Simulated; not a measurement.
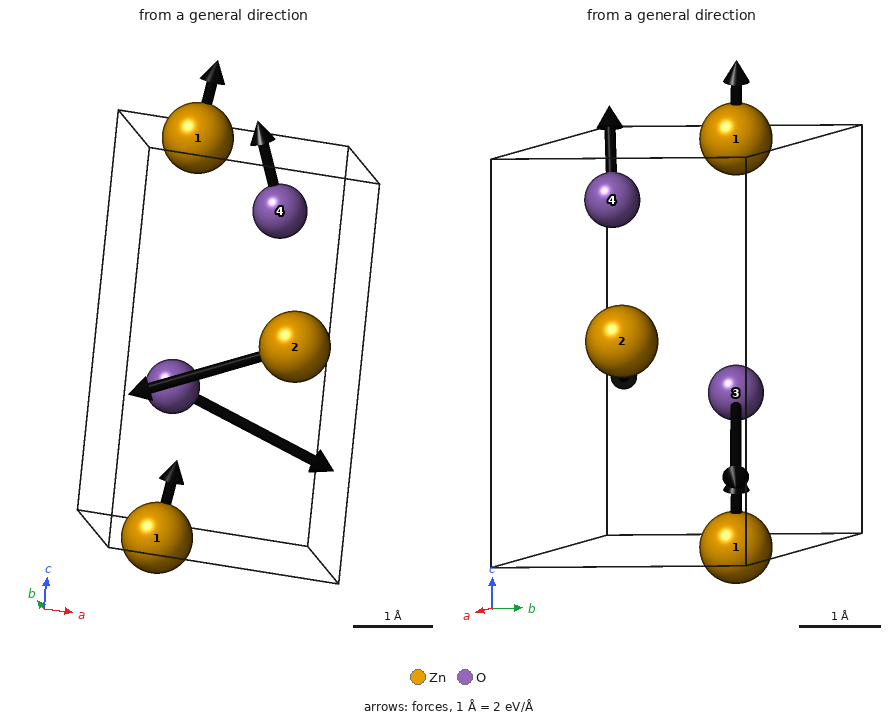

A spheres-only picture of a crystal structure, seen from two general directions. The lines enclose the simulation cell; boundary atoms appear with their images. The arrows are the computed forces on the atoms.

System: ZnO. All computed values are from the program, DFT LDA, scalar-relativistic, plane waves, PAW. Settings: 420 eV cutoff, a 12×12×6 grid in reciprocal space, Gaussian smearing of 0.05 eV, no spin polarisation.

### Is the structure at a minimum of the energy?

No. The atoms still feel forces of up to about 4 eV/Å, far above a usual threshold of 0.01 to 0.03 eV/Å.

### On average, how strongly is each element pushed?

Mean magnitudes: about Zn 2.4 eV/Å, O 2.9 eV/Å.

The cell started as a measured structure from the Crystallography Open Database. The cell was then strained or its atoms displaced on purpose. It was run through an electronic-structure code as a DFT input.

Time and hardware: the LDA single point behind this (4 atoms in its input) took 60 s of wall time on one thread of Arm Neoverse V1, with a peak memory of 0.65 GiB. The host was shared, so the time is rough. The program was a development build.
